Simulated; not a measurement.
# Formation energy of H_F in KAsF₆

H on an F site (H_F) in KAsF₆ (R3̄), in a supercell of 64 atoms, by PBEsol. Formation energies are given with chemical potentials of the pure elements. For F that is the F-rich limit. Other conditions shift all charge states alike, by an amount that depends on the compounds of H too. The solid line is the lowest formation energy, dotted lines continue each charge state, and the slope is the charge.

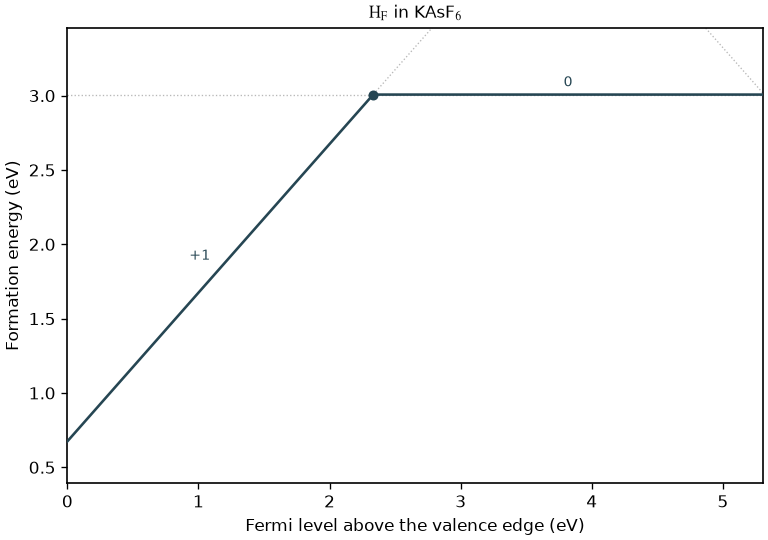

**Which charge state is the lowest with the Fermi level 2.1 eV above the valence edge, and what does the defect cost there?** +1, at 2.77 eV.

**Where is the level ε(+1/0)?** 2.33 eV above the valence edge, which is 2.97 eV below the conduction edge.

**Does it act as a donor or an acceptor when the Fermi level is in the middle of the gap?** Neither: it is neutral there.

Charge states from +1 to −1 were run. The corrections for finite cell size reach 0.26 eV. The gap of 5.31 eV is that of PBEsol, which is as a rule too small; with a hybrid functional levels can move by an eV or more too. The chemical potential of H is that of the pure element; where a compound with the host's elements holds it more firmly, the true limit is lower, which raises all these energies alike and leaves the levels alone. The host's structure is taken as given; whether KAsF₆ has it at room conditions isn't tested.

Unless a measurement is named, the values are calculated.

Measured cost of this study's runs, whether or not they are used above, all on 4 threads of Arm Neoverse V2, shared host:

| run | level | formula | atoms | charge | k-mesh | cutoff | runs | wall time |
| --- | --- | --- | --- | --- | --- | --- | --- | --- |
| relaxation of atoms | PBEsol, spin-polarised | K8As8HF47 | 64 | -1 | 1×1×1 | 420 eV | 1 | 5.6 min |
| relaxation of atoms | PBEsol | K8As8HF47 | 64 | 0 | 1×1×1 | 420 eV | 1 | 100 s |
| relaxation of atoms | PBEsol, spin-polarised | K8As8HF47 | 64 | +1 | 1×1×1 | 420 eV | 1 | 15 min |
| relaxation of atoms and bands | PBEsol | KAsF6 | 8 | 0 | 2×2×2 | 420 eV | 1 | 3.2 s |
| SCF and fields at the nuclei, from a saved state | PBEsol, spin-polarised | K8As8HF47 | 64 | -1 | 2×2×2 | 420 eV | 1 | 2.8 min |
| SCF, from a saved state | PBEsol | K8As8HF47 | 64 | 0 | 2×2×2 | 420 eV | 3 | 75 to 90 s each |
| SCF and fields at the nuclei, from a saved state | PBEsol, spin-polarised | K8As8HF47 | 64 | +1 | 2×2×2 | 420 eV | 1 | 2.4 min |
| SCF and bands | PBEsol | KAsF6 | 8 | 0 | 4×4×4 | 420 eV | 1 | 3.3 s |
| place-levels (post-processing) | PBEsol | K8As8HF47 | 64 | 0 | – | – | 1 | 0.25 s |

Each time is that of one step. Some steps read the files of earlier runs, which need not all be listed here.
